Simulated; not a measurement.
**Single-point calculation of CH₄BFZn (charge +1)**

- system: CH₄BFZn, charge +1, multiplicity 2
- method: ROKS BHLYP/cc-pVDZ

The geometry comes from this level: PBE0-D4/def2-TZVP. Figures and captions count atoms from 1; the log counts them from 0 in places.

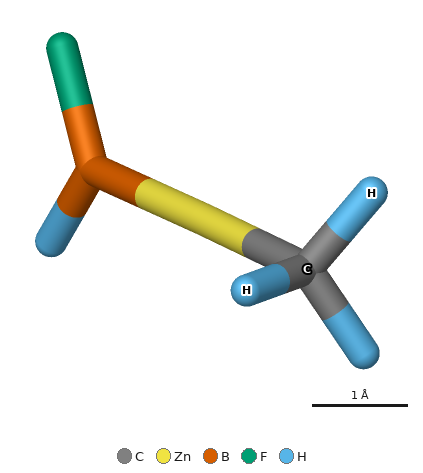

**Figure 1.** The structure (stick view, seen at a tilt). Sticks mark near contacts. Bond lengths as drawn: B–F 1.33 Å, B–H 1.21 Å, B–Zn 2.10 Å, C–H 1.09 Å and C–Zn 1.95 Å.

### Input file
```yaml
crystal:
  periodic: [false, false, false]
  atoms:
    - {symbol: C, position_ang: [-0.890990, 1.305635, -0.819432]}
    - {symbol: Zn, position_ang: [0.089294, -0.131916, 0.062510]}
    - {symbol: B, position_ang: [1.130870, -1.702053, 0.994994]}
    - {symbol: F, position_ang: [2.022068, -1.439150, 1.945718]}
    - {symbol: H, position_ang: [-1.881081, 0.970911, -1.141872]}
    - {symbol: H, position_ang: [-1.030161, 2.158894, -0.149590]}
    - {symbol: H, position_ang: [-0.357053, 1.662729, -1.704785]}
    - {symbol: H, position_ang: [1.009252, -2.882150, 0.756656]}
basis:
  gaussian: {orbitals: cc-pVDZ}
total_charge: 1
magnetization: {spin_polarized: false, initial_magnetization: 1}
hamiltonian: {xc: {name: BHLYP}}
output: {forces: true}
```

Machine: 4 threads of Intel Xeon, 15 GiB of memory available, shared host.

Command:
```bash
dft run in.yaml --threads 4 --pin off --events-out ev --progress --plain --max-ram 10444MiB
```

### Log
```
Functional definition: BHLYP
  name "BHLYP"
  cite "Becke, J. Chem. Phys. 98, 1372 (1993) doi:10.1063/1.464304"
  cite "Becke, Phys. Rev. A 38, 3098 (1988) doi:10.1103/PhysRevA.38.3098"
  cite "Lee, Yang & Parr, Phys. Rev. B 37, 785 (1988) doi:10.1103/PhysRevB.37.785"
  parameter a = 0.5
  exchange = (1 - a)*b88_x + a*exact_x
  correlation = lyp_c
1042 factors; integrals over basis functions are off by at most 1.1e-3 eV
mean field evaluation 1: about -52893.5100 eV, gradient 7.3e1 eV
mean field evaluation 2: about -52893.5868 eV, gradient 7.3e1 eV
mean field evaluation 4: about -52904.3791 eV, gradient 9.6e0 eV
mean field evaluation 8: about -52904.6357 eV, gradient 1.2e0 eV
mean field evaluation 16: about -52904.6397 eV, gradient 6.2e-3 eV
mean field evaluation 32: about -52904.3617 eV, gradient 2.9e0 eV
mean field -52904.63970952 eV, -1944.2096492720 hartree, gradient 8.0e-6 eV, S^2 0.750000; 3 other end points of the search recorded, 0 dependent functions left out
the calculation of the forces begins
reference -52904.63988148 eV, -1944.2096555916 hartree; 27, 26 occupied and 78, 79 virtual orbitals, 1042 factors
Total energy: -52904.63988148 eV, -1944.2096555916 hartree
Atom 0 at    -0.890990     1.305635    -0.819432 Å, force    -1.075127     1.601609    -0.969709 eV/Å
Atom 1 at     0.089294    -0.131916     0.062510 Å, force    -0.269186     0.354973    -0.245110 eV/Å
Atom 2 at     1.130870    -1.702053     0.994994 Å, force     2.630990    -1.375259     2.602903 eV/Å
Atom 3 at     2.022068    -1.439150     1.945718 Å, force    -1.524420     0.335601    -1.551901 eV/Å
Atom 4 at    -1.881081     0.970911    -1.141872 Å, force     0.076641    -0.564512     0.214694 eV/Å
Atom 5 at    -1.030161     2.158894    -0.149590 Å, force     0.288445    -0.261151     0.456829 eV/Å
Atom 6 at    -0.357053     1.662729    -1.704785 Å, force     0.458027    -0.385375     0.072655 eV/Å
Atom 7 at     1.009252    -2.882150     0.756656 Å, force    -0.585369     0.294113    -0.580362 eV/Å
Dipole moment:    -0.243145    -0.077510    -0.260364 e Å
```

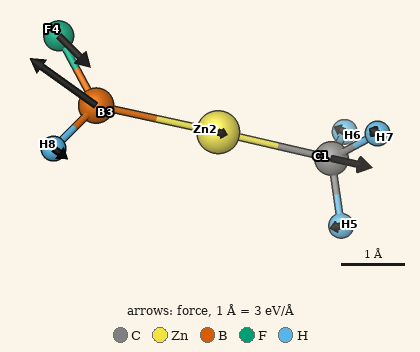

**Figure 2.** Forces on the atoms as black arrows (ball-and-stick view, seen at a tilt; atoms are numbered from 1 in the order of the input). The largest act on B3 (3.95 eV/Å); F4 (2.20 eV/Å); C1 (2.16 eV/Å). The geometry is not a stationary point of this energy.

### Results in brief

| quantity | value |
| --- | --- |
| outcome | converged |
| total energy | −52904.6399 eV |
| ⟨S²⟩ | 0.750 |
| SCF solution under orbital rotations | stable |
| largest force (length of the vector) | 3.948 eV/Å |
| wall time | 3.6 s (CPU time 13 s) |
| peak memory | 0.4 GiB |
